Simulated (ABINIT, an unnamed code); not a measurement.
**Quasiparticle gap of Sr2GaSbO6 (I4/m) in ABINIT**

Wanted: ground state, empty states, screening and self-energy for Sr2GaSbO6 (I4/m).

Main program and level: ABINIT 10.8.3; LDA and many-body steps on it, plane waves.

### 1. The starting structure

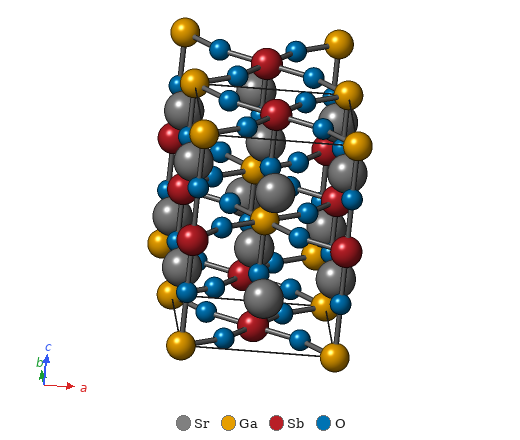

Start, viewed slightly off an axis; strontium grey, gallium orange, antimony red, oxygen blue. 1×2×1 cells are drawn. This picture shows the conventional cell, with its axes. Some periodic images of atoms are drawn too.

The cell and positions are those that the Materials Project relaxed with its own functionals (PBE, PBE+U or r2SCAN), kept fixed. Spin-orbit coupling is left out unless a step names it.

### 2. Ground state

This step: ABINIT 10.8.3; DFT, LDA, plane waves, norm-conserving pseudopotentials.

The ground-state density comes first.

Contents of run.abi:

```
acell 3*1.0 Angstrom
rprim 
  -2.797294000000 2.797294000000 4.052986000000
  2.797294000000 -2.797294000000 4.052986000000
  2.797294000000 2.797294000000 -4.052986000000
ntypat 4
znucl 38 31 51 8
natom 10
typat 1 1 2 3 4 4 4 4 4 4
xred 
  0.750000000000 0.250000000000 0.500000000000
  0.250000000000 0.750000000000 0.500000000000
  0.000000000000 0.000000000000 0.000000000000
  0.500000000000 0.500000000000 0.000000000000
  0.791948000000 0.708613000000 0.500561000000
  0.291387000000 0.791948000000 0.083333333333
  0.708613000000 0.208052000000 0.916666666667
  0.208052000000 0.291387000000 0.499439000000
  0.747908000000 0.747908000000 0.000000000000
  0.252092000000 0.252092000000 0.000000000000
pp_dirpath "pseudos"
pseudos "Sr.upf, Ga.upf, Sb.upf, O.upf"
ecut 45
ngkpt 4 4 4
nshiftk 1
shiftk 0 0 0
kptopt 1
chksymbreak 0
nband 59
occopt 1
tolvrs 1e-08
nstep 60
prtwf 0
optforces 0
optstress 0
indata_prefix "in"
outdata_prefix "out"
tmpdata_prefix "tmp"
```

The run is started by

```sh
$ OMP_NUM_THREADS=1 mpirun -n 14 abinit run.abi > log
```

Numbers of over 12 decimals in the logs are rounded to 6 here.

Log:

```text
.Version 10.8.3 of ABINIT. v10.8.2 released Aug 2026.

 Symmetries : space group I4/m (# 87); Bravais tI (body-center tetrag.)
================================================================================
 Values of the parameters that define the memory need of the present run
     intxc =       0    ionmov =       0      iscf =       7    lmnmax =       6
     lnmax =       6     mgfft =      72  mpssoang =       3    mqgrid =    3001
     natom =      10  nloc_mem =       1    nspden =       1   nspinor =       1
    nsppol =       1      nsym =       8    n1xccc =    2501    ntypat =       4
    occopt =       1   xclevel =       1
-    mband =          59        mffmem =           1         mkmem =           1
       mpw =       12351          nfft =      373248          nkpt =          14
================================================================================
  Rough estimation (10% accuracy) of disk space for files :
================================================================================

--------------------------------------------------------------------------------
------------- Echo of variables that govern the present computation ------------
--------------------------------------------------------------------------------
 -outvars: echo values of preprocessed input variables --------
            acell      1.8897261259E+00  1.8897261259E+00  1.8897261259E+00 Bohr

      chksymbreak           0
             ecut      4.50000000E+01 Hartree
-          fftalg         312

              ixc       -1012
              kpt      0.00000000E+00  0.00000000E+00  0.00000000E+00
                       2.50000000E-01  0.00000000E+00  0.00000000E+00
                       5.00000000E-01  0.00000000E+00  0.00000000E+00
                       2.50000000E-01  2.50000000E-01  0.00000000E+00
                       5.00000000E-01  2.50000000E-01  0.00000000E+00
                      -2.50000000E-01  2.50000000E-01  0.00000000E+00
                       2.50000000E-01  5.00000000E-01  0.00000000E+00
                       5.00000000E-01  5.00000000E-01  0.00000000E+00
                       2.50000000E-01  2.50000000E-01  2.50000000E-01
                      -2.50000000E-01  2.50000000E-01  2.50000000E-01
                       5.00000000E-01  5.00000000E-01  2.50000000E-01
[...]
kptrlatt        4    0    0      0    4    0      0    0    4
          kptrlen      4.22889564E+01
P           mkmem           1
            natom          10
            nband          59
            ngfft          72      72      72
             nkpt          14
            nstep          60
             nsym           8
           ntypat           4
              occ      2.000000  2.000000  2.000000  2.000000  2.000000  2.000000
                       2.000000  2.000000  2.000000  2.000000  2.000000  2.000000
                       2.000000  2.000000  2.000000  2.000000  2.000000  2.000000
                       2.000000  2.000000  2.000000  2.000000  2.000000  2.000000
                       2.000000  2.000000  2.000000  2.000000  2.000000  2.000000
                       2.000000  2.000000  2.000000  2.000000  2.000000  2.000000
                       2.000000  2.000000  2.000000  2.000000  2.000000  2.000000
                       2.000000  2.000000  2.000000  2.000000  2.000000  2.000000
                       2.000000  2.000000  0.000000  0.000000  0.000000  0.000000
                       0.000000  0.000000  0.000000  0.000000  0.000000
        optforces           0
        optstress           0
            prtwf           0
            rprim     -2.7972940000E+00  2.7972940000E+00  4.0529860000E+00
[...]
spgroup          87

           tolvrs      1.00000000E-08

             xred      7.5000000000E-01  2.5000000000E-01  5.0000000000E-01
[...]
znucl       38.00000   31.00000   51.00000    8.00000

================================================================================

 chkinp: Checking input parameters for consistency.

================================================================================
== DATASET  1 ==================================================================
-   mpi_nproc: 14, omp_nthreads: 1 (-1 if OMP is not activated)

--- !DatasetInfo
iteration_state: {dtset: 1, }
dimensions: {natom: 10, nkpt: 14, mband: 59, nsppol: 1, nspinor: 1, nspden: 1, mpw: 12351, }
cutoff_energies: {ecut:  45.0, pawecutdg:  -1.0, }
electrons: {nelect:   1.00000000E+02, charge:   0.00000000E+00, occopt:   1.00000000E+00, tsmear:   1.00000000E-02, }

 Real(R)+Recip(G) space primitive vectors, cartesian coordinates (Bohr,Bohr^-1):
 R(1)= -5.2861196  5.2861196  7.6590335  G(1)=  0.0000000  0.0945873  0.0652824
 R(2)=  5.2861196 -5.2861196  7.6590335  G(2)=  0.0945873  0.0000000  0.0652824
 R(3)=  5.2861196  5.2861196 -7.6590335  G(3)=  0.0945873  0.0945873  0.0000000
 Unit cell volume ucvol=  8.5606733E+02 bohr^3
 Angles (23,13,12)=  1.20804580E+02  1.20804580E+02  8.86119861E+01 degrees

 getcut: wavevector=  0.0000  0.0000  0.0000  ngfft=  72  72  72
         ecut(hartree)=     45.000   => boxcut(ratio)=   2.22822

 getcut : COMMENT -
  Note that boxcut > 2.2 ; recall that boxcut=Gcut(box)/Gcut(sphere) = 2
  is sufficient for exact treatment of convolution.
[...]
pspatm: atomic psp has been read  and splines computed

   1.12128021E+04                                ecore*ucvol(ha*bohr**3)
--------------------------------------------------------------------------------

_setup2: Arith. and geom. avg. npw (full set) are   12340.078   12340.071

================================================================================

--- !BeginCycle
iteration_state: {dtset: 1, }
solver: {iscf: 7, nstep: 60, nline: 4, wfoptalg: 0, }
tolerances: {tolvrs: 1.00E-08, }

     iter   Etot(hartree)      deltaE(h)  residm     vres2
 ETOT  1  -660.67388283097    -6.607E+02 3.986E-01 4.225E+04
 ETOT  2  -661.04654120264    -3.727E-01 8.104E-02 8.996E+04
 ETOT  3  -668.13610304866    -7.090E+00 6.519E-02 9.557E+03
 ETOT  4  -668.43088690559    -2.948E-01 3.588E-02 6.219E+03
 ETOT  5  -668.70890410500    -2.780E-01 1.968E-02 1.777E+03
 ETOT  6  -668.76615631360    -5.725E-02 8.017E-03 8.044E+02
 ETOT  7  -668.78726704000    -2.111E-02 1.933E-03 4.408E+02
 ETOT  8  -668.81216776799    -2.490E-02 4.127E-03 9.766E+00
 ETOT  9  -668.81224875616    -8.099E-05 2.368E-03 7.580E+00
 ETOT 10  -668.81266266879    -4.139E-04 2.003E-03 4.353E-03
 ETOT 11  -668.81266352455    -8.558E-07 1.144E-03 6.798E-04
 ETOT 12  -668.81266356018    -3.563E-08 1.017E-03 1.109E-05
 ETOT 13  -668.81266356293    -2.754E-09 5.280E-04 3.470E-07
 ETOT 14  -668.81266356293     8.527E-12 4.830E-04 1.685E-08
 ETOT 15  -668.81266356291     1.739E-11 2.404E-04 9.141E-10

 At SCF step   15       vres2   =  9.14E-10 < tolvrs=  1.00E-08 =>converged.

--- !ResultsGS
iteration_state: {dtset: 1, }
comment   : Summary of ground state results
lattice_vectors:
- [ -5.2861196,   5.2861196,   7.6590335, ]
- [  5.2861196,  -5.2861196,   7.6590335, ]
- [  5.2861196,   5.2861196,  -7.6590335, ]
lattice_lengths: [  10.70266,   10.70266,   10.70266, ]
lattice_angles: [120.805, 120.805,  88.612, ] # degrees, (23, 13, 12)
lattice_volume:   8.5606733E+02
convergence: {deltae:  1.739E-11, res2:  9.141E-10, residm:  2.404E-04, diffor:  0.000E+00, }
etotal    :  -6.68812664E+02
entropy   :   0.00000000E+00
fermie    :   2.28901641E-01
cartesian_stress_tensor: null
pressure_GPa: null
xred      :
- [  7.5000E-01,   2.5000E-01,   5.0000E-01, Sr]
- [  2.5000E-01,   7.5000E-01,   5.0000E-01, Sr]
- [  0.0000E+00,   0.0000E+00,   0.0000E+00, Ga]
- [  5.0000E-01,   5.0000E-01,   0.0000E+00, Sb]
- [  7.9195E-01,   7.0861E-01,   5.0056E-01,  O]
- [  2.9139E-01,   7.9195E-01,   8.3334E-02,  O]
- [  7.0861E-01,   2.0805E-01,   9.1667E-01,  O]
- [  2.0805E-01,   2.9139E-01,   4.9944E-01,  O]
- [  7.4791E-01,   7.4791E-01,   0.0000E+00,  O]
- [  2.5209E-01,   2.5209E-01,   0.0000E+00,  O]
cartesian_forces: null
force_length_stats: {min: null, max: null, mean: null, }

 Integrated electronic density in atomic spheres:
 ------------------------------------------------
 Atom  Sphere_radius  Integrated_density
[...]
================================================================================

 ----iterations are completed or convergence reached----

 Mean square residual over all n,k,spin=   18.448E-07; max=  24.039E-05
 reduced coordinates (array xred) for   10 atoms
[...]
0.708613416667      0.208052416667      0.916665833334
       0.208052416667      0.291386583333      0.499439000000
       0.747908000000      0.747908000000      0.000000000000
       0.252092000000      0.252092000000      0.000000000000
 rms dE/dt=  0.0000E+00; max dE/dt=  0.0000E+00; dE/dt below (all hartree)
    1       0.000000000000      0.000000000000      0.000000000000
    2       0.000000000000      0.000000000000      0.000000000000
    3       0.000000000000      0.000000000000      0.000000000000
    4       0.000000000000      0.000000000000      0.000000000000
    5       0.000000000000      0.000000000000      0.000000000000
    6       0.000000000000      0.000000000000      0.000000000000
    7       0.000000000000      0.000000000000      0.000000000000
    8       0.000000000000      0.000000000000      0.000000000000
    9       0.000000000000      0.000000000000      0.000000000000
   10       0.000000000000      0.000000000000      0.000000000000

 cartesian coordinates (angstrom) at end:
[...]
6      1.633326    -1.167106     4.052986
    7      1.163968     3.964400    -0.000000
    8      1.630188     1.163968    -0.000000
    9     -0.000000     0.000000     6.062521
   10     -0.000000     0.000000     2.043451
 length scales=  1.889726125908  1.889726125908  1.889726125908 bohr
              =  1.000000000000  1.000000000000  1.000000000000 angstroms
 prteigrs : about to open file out_EIG
 Fermi (or HOMO) energy (hartree) =   0.22890   Average Vxc (hartree)=  -0.43756
 Eigenvalues (hartree) for nkpt=  14  k points:
 kpt#   1, nband= 59, wtk=  0.01563, kpt=  0.0000  0.0000  0.0000 (reduced coord)
  -5.03117   -4.96270   -3.30847   -3.30847   -3.30847   -3.16785   -3.16697   -3.16697
  -0.95282   -0.95088   -0.81722   -0.81708   -0.81023   -0.81023   -0.81019   -0.43609
  -0.37542   -0.37542   -0.37070   -0.36230   -0.34985   -0.30275   -0.30275   -0.29362
  -0.29116   -0.29116   -0.29107   -0.25387   -0.25387   -0.25354   -0.24114   -0.23631
  -0.12481    0.03954    0.03954    0.04101    0.13686    0.14086    0.14086    0.18884
   0.18907    0.19187    0.19236    0.19271    0.19271    0.20534    0.20686    0.20686
   0.22888    0.22888    0.27248    0.42817    0.43721    0.44189    0.44189    0.44859
   0.49263    0.51295    0.51296
 prteigrs : prtvol=0 or 1, do not print more k-points.

--- !EnergyTerms
iteration_state     : {dtset: 1, }
comment             : Components of total free energy in Hartree
kinetic             :  2.92304107287300E+02
hartree             :  2.36607855525410E+02
xc                  : -1.01443884500695E+02
Ewald energy        : -3.64134030463878E+02
psp_core            :  1.30980375710886E+01
local_psp           : -6.68944026014118E+02
non_local_psp       : -7.63007229680167E+01
total_energy        : -6.68812663562909E+02
total_energy_eV     : -1.81993197144137E+04
band_energy         : -7.64174279900329E+01

== END DATASET(S) ==============================================================
================================================================================

 -outvars: echo values of variables after computation  --------
           etotal     -6.6881266356E+02
            nband          59
             nkpt          14
          spgroup          87
 [... the other variables as echoed above ...]

 Calculation completed.
```

Wall time 79 s (14 MPI ranks of Arm Neoverse V1, shared host); peak memory 2.2 GiB; 18 min of CPU time.

This step gave:

```
total energy               : -18199.3197 eV
gap                        : 1.186 eV
k of the valence top       : -0.25, 0.25, 0
k of the conduction bottom : 0, 0, 0
least direct gap           : 1.186 eV
```

The gap is indirect, with the least direct gap 0.001 eV higher.

(Continued in part 2 of 3.)

[Paths, hosts, dates, memory and timing lines, banners, echoed tables and standing remarks are left out of the program output.]

[Logs are printed without paths, hosts, clocks, repeated set-up lines and the standing remarks that a program may print on its own settings, such as how far it seeks lower states.]

[Runs of the session that timed out or met a known fault of the program may be left out.]

[Hosts, paths, dates, database ids (printed as entryN), source tags and the programs' standing remarks are cut or masked in the printed files.]

[G0W0 gaps are taken among the corrected bands and points alone; a level outside them can change the order at an edge.]

[Where the unnamed code stands beside ABINIT at settings called matched, ABINIT's density can come from a denser mesh and the files from another edition; pairs whose starting gaps differed by over 0.03 eV were left out, so agreement reads better than it is.]
